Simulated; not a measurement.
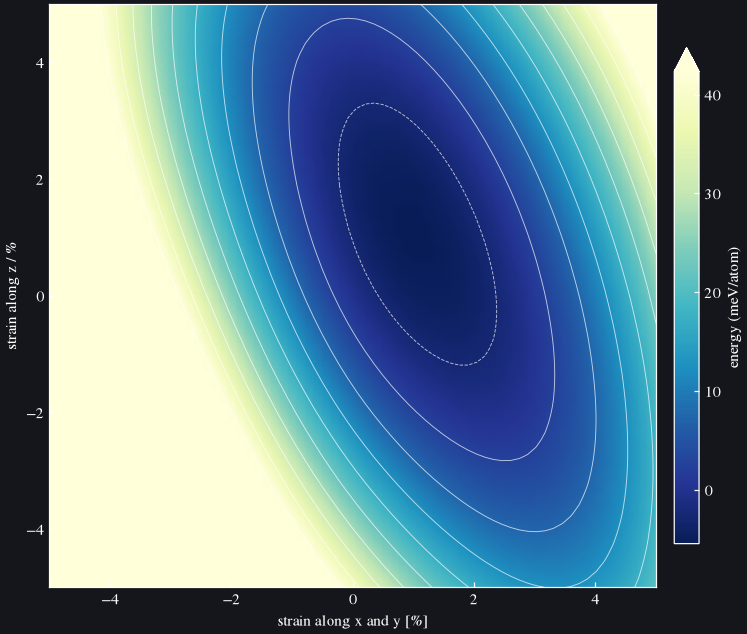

Energy landscape of AlP (F-43m, No. 216; 2 atoms in the cell). The cell is strained homogeneously, by one strain along x and y and another along z, with fractional coordinates fixed (x, y and z along the cube axes). The first coordinate is: strain along x and y; the second: strain along z. Grid: 5 × 5 points. Points are written as (first, second). All energies are given in meV/atom relative to the unstrained cell. The reference cell is the one listed in the database, not relaxed at this level. Computed with DFT PBE, scalar-relativistic, plane waves, PAW. Settings: cutoff 420 eV, k-mesh 8×8×8, gaussian smearing 0.05 eV, no spin polarisation.

The picture shows a smooth colour map with a few white contour lines, one colour for all values above the top of the scale. Between grid points the surface is interpolated. 

> Where are the wells?

The lowest grid point is at (0.0 %, 2.5 %), −3.4 meV/atom from the unstrained cell. The bottom of the well lies between grid points, at about (1.0 %, 1.0 %), about 2.1 meV/atom lower on the interpolated surface. No other kind of well shows on this grid. The highest grid point, (−5.0 %, −5.0 %), lies 208 meV/atom above the lowest. Round the minimum the valley is strongly tilted: raising strain along x and y shifts the best value of strain along z downwards (coupling k₁₂/√(k₁₁k₂₂) about 0.6). The gap on the k-mesh is 1.5 eV at the lowest point and runs from 1.1 to 1.8 eV over the map.

Grid values (meV/atom):

| strain along z ↓, strain along x and y → | −5.0 | −2.5 | 0.0 | 2.5 | 5.0 |
| --- | --- | --- | --- | --- | --- |
| 5.0 | 64 | 17 | 4 | 20 | 60 |
| 2.5 | 79 | 20 | −3 | 4 | 38 |
| 0.0 | 107 | 34 | 0 | −2 | 24 |
| −2.5 | 149 | 61 | 14 | 1 | 18 |
| −5.0 | 205 | 101 | 39 | 14 | 21 |
